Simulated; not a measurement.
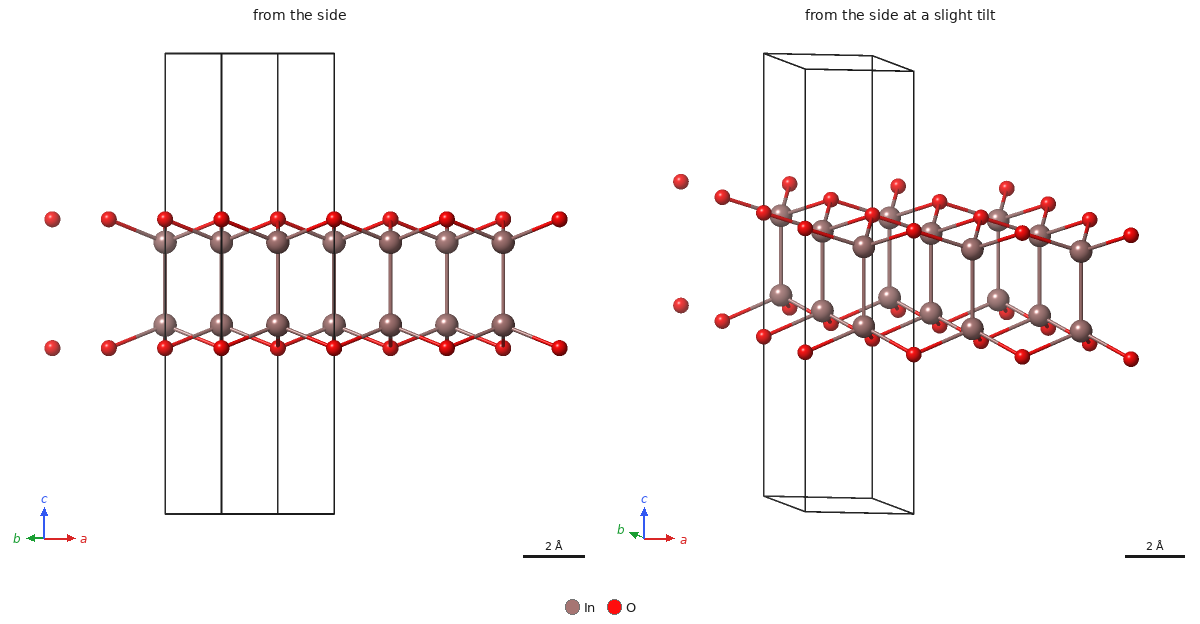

A ball-and-stick picture of a periodic slab, seen from the side and from the side at a slight tilt. The surface normal points up in side views; the box is the simulation cell. 3×3 cells are drawn in the plane, with atoms at the edges repeated.

The cell holds 2 In, 2 O.

Q: Which elements lie outermost on each side?

A: The top face ends in O, the bottom face in O. The two faces are alike.

Q: Give the thickness from the bottom atom to the top atom.

A: About 4.3 Å from the lowest to the highest atom, with about 11 Å of vacuum to the next image.

Q: Go down through the slab and list the planes.

A: Four planes: O / In / In / O.

Q: How are the atoms coordinated and connected?

A: Each In atom has three O and one In in a distorted tetrahedral arrangement (about 2.3 Å to O, 2.7 Å to In) around it. The coordination shell of O holds three In in a trigonal pyramidal arrangement at about 2.3 Å. The bonds build InO layers parallel to the surface.

It goes back to a structure listed in the Materials Project. The cell was then strained or its atoms displaced on purpose. It was the input of a calculation with the program.

At this level of theory the run's own cell isn't at rest (stretched, at -5 GPa and forces up to 1.3 eV/Å), so its distances can differ from those at equilibrium, the more so the softer the solid.

Timing: the PBEsol single point behind this (4 atoms in its input) took 16 s of wall time on one thread of Intel Xeon Platinum 8259CL (Skylake/Cascade Lake), with a peak memory of 0.48 GiB. Command: `dft run input.yaml --threads 1 --pin off --max-ram 2560MiB --backend cpu --events-out ev --progress --plain --runs-dir out`. The host was shared with other jobs. The program was a development build.
